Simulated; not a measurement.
# How the atoms sit in SrBi₂O₄

SrBi₂O₄ in the monoclinic space group C2/m, a = 19.195 Å, b = 4.364 Å, c = 6.068 Å and β = 94.3°. The picture shows the structure after relaxing cell and atoms with PBE with D4 dispersion.

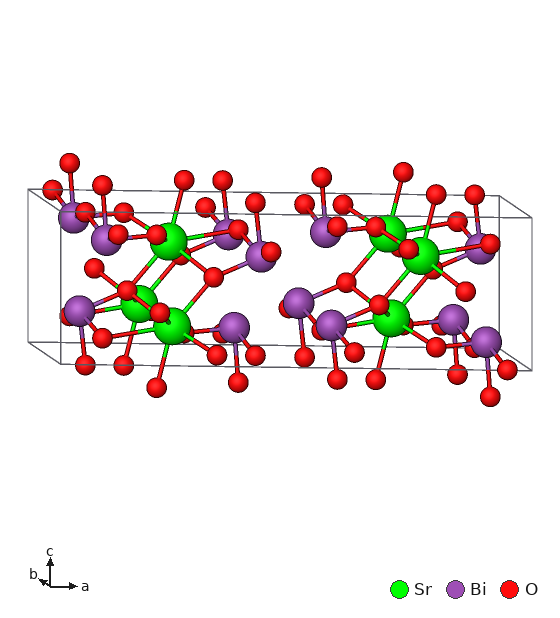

Thin lines mark the conventional cell. Atoms beyond the cell are drawn where they complete the neighbours of those inside.

Each Sr has seven O neighbours, 2.48–2.84 Å away. Around each Bi lie four O, 2.03–2.29 Å away. The bonds drawn link the atoms into layers; none run from one layer to the next.

With 4 formula units in a cell of 506.9 Å³ the density is 7.46 g/cm³. The structure is taken as given: this run doesn't tell whether it is the form that the compound takes at room conditions.

Measured cost: 5.3 min on 4 threads of Arm Neoverse V1, shared host (cell relaxation, PBE+D4, SrBi2O4, 14 atoms, k-mesh 6×6×4, cutoff 420 eV).
